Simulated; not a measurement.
# The substitutional impurity P_Si in Si3N4 (P6_3/m) at charge −1, part 2 of 2

One charge state (−1) of a substitutional impurity in Si3N4 (P6_3/m), run in a cell of 126 host atoms with 1 Si taken out and 1 P put in.

Plane-wave PAW DFT, PBEsol; relaxation and single points of a defect supercell at fixed charge in a uniform background.

So far. Step 2 (Geometry, PBEsol): Among the bonds that opened: N71–P44 1.74 to 2.57 Å.

**3. Single point**

Level of this step: plane-wave PAW DFT, PBEsol; single point of a charged defect supercell on the structure relaxed with PBEsol; PAW set soft_1.

Defect states can disperse in a cell of this size, so the energy is taken again at a 2×2×2 shifted mesh, on the relaxed structure. This run also reports how far each state near the gap is spread.

The sampling is now a 2×2×2 shifted mesh.

Contents of qm1.point/input.yaml:

```yaml
crystal:
  checkpoint: "../qm1.relax.run"
  host: checkpoint
total_charge: -1
basis:
  ecutwfc: 420
  xc_grid: 2
hamiltonian:
  xc: pbesol
  pseudopotentials: { kind: paw, paw: { folder: soft_1 }, xc_functional: pbe }
kpoints:
  mp_grid: { grid: [2, 2, 2], shift: [0.5, 0.5, 0.5] }
scf:
  occupations: { method: fermi_dirac, width: 0.01 }
  max_iter: 80
output:
  forces: true
  eigenvalues: true
  charged_corrections:
    epsilon: [4.29, 4.29, 4.37]
    static_epsilon: [8.29, 8.29, 8.25]
    defect_position: [0.352834, 0.473222, 0.583333]
  eigenstates: { localisation: true }
  populations: true
  band_densities: [{ bands: [v1, v1] }, { bands: [c1, c1] }]
  write_density: true
  write_potential: true
  volumetric_format: npy
checkpoint:
  read: "../qm1.relax.run"
  write: "../qm1.point.run"
  compress: false
  write_wavefunctions: false
  write_every: 100000
```

Launch:

```sh
$ dft run input.yaml --threads 8 --pin off --max-ram 22609MiB --backend cpu --events-out ev --progress --plain --runs-dir out
```

Numbers of over 12 decimals in the logs are rounded to 6 here.

The program printed:

```text
[...]
crystal.checkpoint: the structure is that of <dir>, a `relax` run, at its step 18: its result, under pbesol at a charge of -1 e; 126 atoms read, 0 with a starting moment; crystal.structure_sha256 for this input is
[...]
Crystal: 126 atoms, lattice volume = 1318.628 Å³
Basis set: ecut = 420 eV, 25805 PW (Γ), exchange–correlation on 180×180×120 points (8 copies of the dense FFT grid, shifted against one another)
Bands: 415, of which v1, the nominal top of the filled ones, is band 289 counted from 1 (288 counted from 0)
Symmetry: 1 space group operations
[...]
k-points: 4 of 8 (time reversal used)
[...]
Stability of the state it starts from, as read at its close in the unpolarized treatment: not read negative (Ritz values of 1 − χ₀K, real part plus size of imaginary part, from 1.1 to 1.6, by its mixing steps under no symmetry)
[...]
iter 1 solved again at ethr=1.44e-7 eV; its pass at ethr=3.10e-3 eV (dr2=8.33e-4 eV) is discarded
[...]
SCF iter   4: F=-61067.573398 eV  HF=-61067.573398 eV  |F-HF|=1.95e-8  |Δ(HF+E_count)|=   2.61e-8  Δρ=1.19e-6  dr2=2.79e-8  ethr=1.73e-11  ⟨swp⟩=14.2  Hψ=11761  notcnv=0
SCF 1 converged in 4 iterations: F = -61067.573398 eV  dr2 = 2.79e-8
[...]
SCF converged after 4 iterations
Free energy (F): -61067.573398 eV
[...]
Internal energy: -61067.573398 eV  (E = F + TS)
E sigma→0 (E₀):  -61067.573398 eV
Fermi energy:    10.945975 eV
[...]
--- Forces (eV/Å), atoms counted from 1 ---
  atom   1  Si     0.00106619    -0.00156737     0.00144012
  atom   2  Si    -0.00285148     0.00089310     0.00896807
  [... 41 atoms left out ...]
  atom  44  P      0.00278572     0.00587639    -0.00409874
  [... 7 atoms left out ...]
  atom  52  Si    -0.00395965    -0.00907667    -0.00275642
  [... 3 atoms left out ...]
  atom  56  Si     0.00450286     0.00365165    -0.00360089
  [... 5 atoms left out ...]
  atom  62  N     -0.00301959     0.00797140    -0.00194851
  [... 4 atoms left out ...]
  atom  67  N      0.00883140    -0.00018675    -0.01142033
  [... 3 atoms left out ...]
  atom  71  N      0.00220686    -0.00919990    -0.00046151
  [... 14 atoms left out ...]
  atom  86  Si    -0.00048952     0.00005636     0.00224920
  [... 2 atoms left out ...]
  atom  89  Si    -0.00052141     0.00015536    -0.00122226
  [... 23 atoms left out ...]
  atom 113  N     -0.00027150     0.00441887    -0.00458807
  [... 13 atoms left out ...]
  max |Σ_I F_I| component: 3.64e-5 eV/Å
[...]
F Makov-Payne    = n/a  (the rows are of the electrons' constant alone; dft place-levels tells what screens the charge)
[...]
--- Band table (eV) ---
[...]
[... further k-points left out ...]
--- Löwdin populations: 126 sites ---
  site symbol       q [e]
     0     Si      2.6507
     1     Si      2.7082
  [... 41 atoms left out ...]
    43      P      4.0203
  [... 7 atoms left out ...]
    51     Si      2.6607
  [... 3 atoms left out ...]
    55     Si      2.6607
  [... 5 atoms left out ...]
    61      N      5.8561
  [... 4 atoms left out ...]
    66      N      5.8523
  [... 3 atoms left out ...]
    70      N      5.9284
  [... 14 atoms left out ...]
    85     Si      2.6594
  [... 2 atoms left out ...]
    88     Si      2.6552
  [... 23 atoms left out ...]
   112      N      5.8379
  [... 13 atoms left out ...]
  spilling = 0.014253 (of n_electrons = 578.000000)
--- Band densities, each state counted as filled ---
  window                                       electrons  max residual (eV)  cut levels
  bands: [v1, v1]                               2.000000             2.7e-9           0
  bands: [c1, c1]                               2.000000             1.5e-4           0
```

Run time: 2 min. Hardware: 8 threads of Arm Neoverse V2, shared host; peak memory 9.1 GiB; 15 min of CPU time.

Under PBEsol at a 2×2×2 shifted mesh the largest force component on this structure is 0.01 eV/Å.

States next to the filling edge at the first k-point, on the run's own zero (eigenstates.tsv). The participation number counts the atoms that a state is spread over, of 126; bands count from 0.

```csv
spin,band,energy (eV),occupation,participation,largest share on,share
both,283,7.694,2.00,52.5,N19,0.06
both,284,7.745,2.00,47.0,N61,0.06
both,285,7.815,2.00,46.6,N61,0.06
both,286,7.924,2.00,21.8,N66,0.16
both,287,8.030,2.00,19.8,N81,0.13
both,288,9.576,2.00,5.6,N71,0.30
both,289,12.309,0.00,15.9,P44,0.19
both,290,12.599,0.00,71.5,P44,0.07
both,291,12.688,0.00,99.2,P44,0.02
both,292,12.746,0.00,94.4,Si100,0.03
both,293,12.839,0.00,73.5,P44,0.05
```

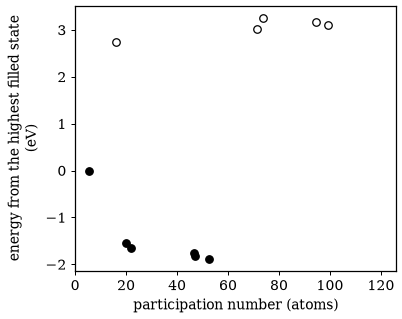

States next to the filling edge at the first k-point: energy against spread. Filled marks are occupied, open marks empty.

Under PBEsol at the first k-point of a 2×2×2 shifted mesh, the highest filled state is spread over 6 of 126 atoms, and the lowest empty one, 2.73 eV above it, is spread over 16 of 126 atoms.

Valence electrons by atom (Löwdin), nearest atoms first, with the excess over far atoms of the same element, which can also hold differences between inequivalent host sites (the log counts sites from 0):

```csv
atom,distance from the centre (Å),electrons,excess
P44,0.16,4.020,-
N113,1.65,5.838,-0.070
N62,1.71,5.856,-0.051
N67,1.86,5.852,-0.055
N71,2.52,5.928,0.021
Si86,2.89,2.659,0.009
Si2,2.89,2.708,0.057
Si56,2.95,2.661,0.010
```

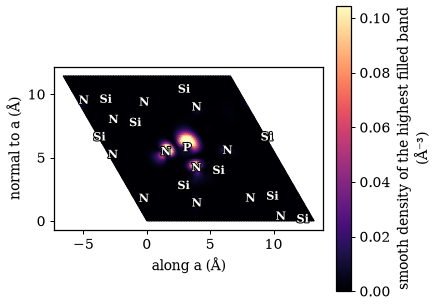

Smooth density of the highest filled band in the ab plane at fractional z = 0.583, through the centre, with atoms of Si and P and N within 0.45 Å of it.

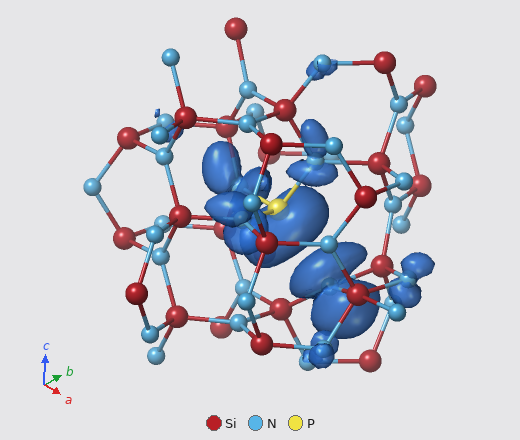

Surface of smooth density of the highest filled band = 0.02 Å⁻³, which holds about 70 % of the integral of its size. Atoms within 5.5 Å of the centre are drawn.

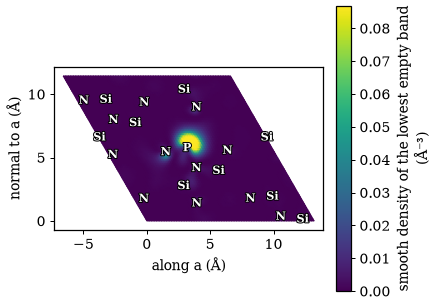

Smooth density of the lowest empty band in the ab plane at fractional z = 0.583, through the centre, with atoms of Si and P and N within 0.45 Å of it.

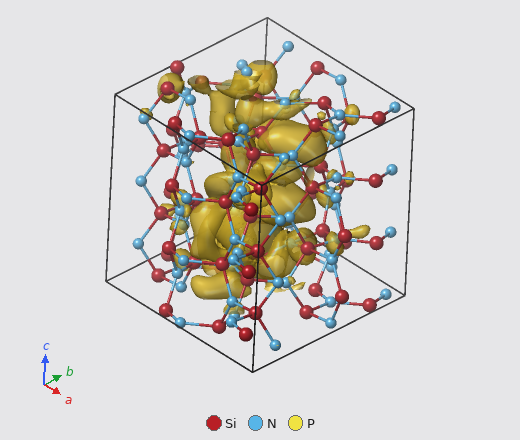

Surface of smooth density of the lowest empty band = 0.004 Å⁻³, which holds about 70 % of the integral of its size.

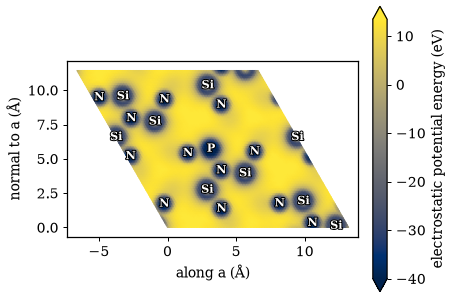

Electrostatic potential energy in the ab plane at fractional z = 0.583, through the centre, with atoms of Si and P and N within 0.45 Å of it. With pseudopotentials it is smooth inside the atoms' cores, unlike the true potential.

From the caveats of place-levels on the PBEsol run of this state at a 2×2×2 shifted mesh, each cut to its opening words:

- charge −1: the far atoms show a dipole or second moment of the defect's charge, for which the correction takes or leaves out 0.114 eV: further moments aren't read, and [...]

**4. Summary of results**

```yaml
charge: −1
total_moment: none, the run has no spin polarisation
energy_gained_in_the_first_finished_relaxation_of_this_state_as_set_up: 6.39 eV, from the randomly displaced start
largest_displacement_from_the_ideal_sites: 0.98 Å
neighbours_of_p44: N 1.71, N 1.74, N 1.75, N 2.57, Si 2.85, Si 2.87 Å
correction_by_place_levels_image_charge_and_alignment_pbesol: 0.16 eV
move_of_p44_off_its_site: 0.16 Å
highest_filled_state_at_the_first_k_point: spread over 6 of 126 atoms
lowest_empty_state_at_the_first_k_point: 2.73 eV above it, spread over 16 of 126 atoms
```

**Reading.** At charge −1 the cell relaxes by 6.39 eV from its start (a figure that depends in part on that start) in its first finished relaxation; after the last one (PBEsol) atoms stand up to 0.98 Å from the ideal sites; at the first k-point the highest filled state is spread over 6 of 126 atoms and the lowest empty one lies 2.73 eV above it. place-levels (PBEsol) holds charge −1 at 0 μB, and puts (0/−1) at 2.79 eV (no change of the lowest state) above the valence top, with a gap of 4.19 eV. The energy fell by 6.388 eV from the randomly displaced start; against the sites as typed, N71 ends farthest off, by 0.98 Å, once the mean shift is taken out. Against a neutral run at the same places, place-levels reads the difference in charge as narrow (1.41 Å where it is widest against the cell, wide from 1.51 Å); the carrier so read can be that of either run. What this leaves open: the images are only 8.7 Å apart; PBEsol makes the gap too small and tends to spread out bound carriers.

[Logs are printed without paths, hosts, clocks, repeated set-up lines and the standing remarks that a program may print on its own settings, such as how far it seeks lower states.]

[Hosts, paths, dates, database ids (printed as entryN), source tags and the programs' standing remarks are cut or masked in the printed files.]

[A defect's name tells the site on which it was built; relaxed atoms can leave that site.]

[For some hosts the program warned that the k-mesh of the response run may be too coarse for force constants and the static dielectric constant; such warnings are not shown here.]
